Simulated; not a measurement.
# How the atoms sit in SrSnP

SrSnP, tetragonal, space group P4/nmm (No. 129), with a = 4.321 Å and c = 8.885 Å. This is the relaxed structure, by PBEsol.

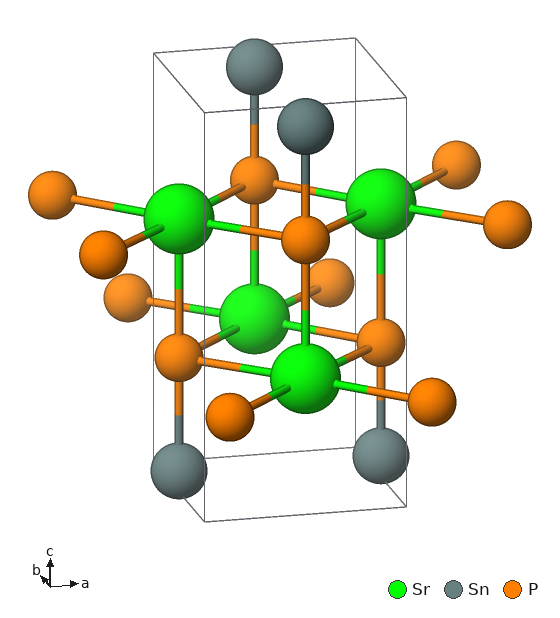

The frame is the conventional cell. Atoms beyond the cell are drawn where they complete the neighbours of those inside.

Around each Sr lie five P, at the corners of a square pyramid, 3.01–3.06 Å away. Each Sn has one P neighbour, 2.46 Å away. The SrP₅ square pyramids share edges and corners with one another. Each P is bound to one Sn and five Sr. The bonds drawn link the atoms into layers; none run from one layer to the next.

The conventional cell holds 2 formula units in 165.9 Å³, which makes a density of 4.75 g/cm³.

The run (cell relaxation, PBEsol, SrSnP, 6 atoms, k-mesh 14×14×8, cutoff 420 eV) took 1.7 min on 4 threads of Arm Neoverse V2, shared host.
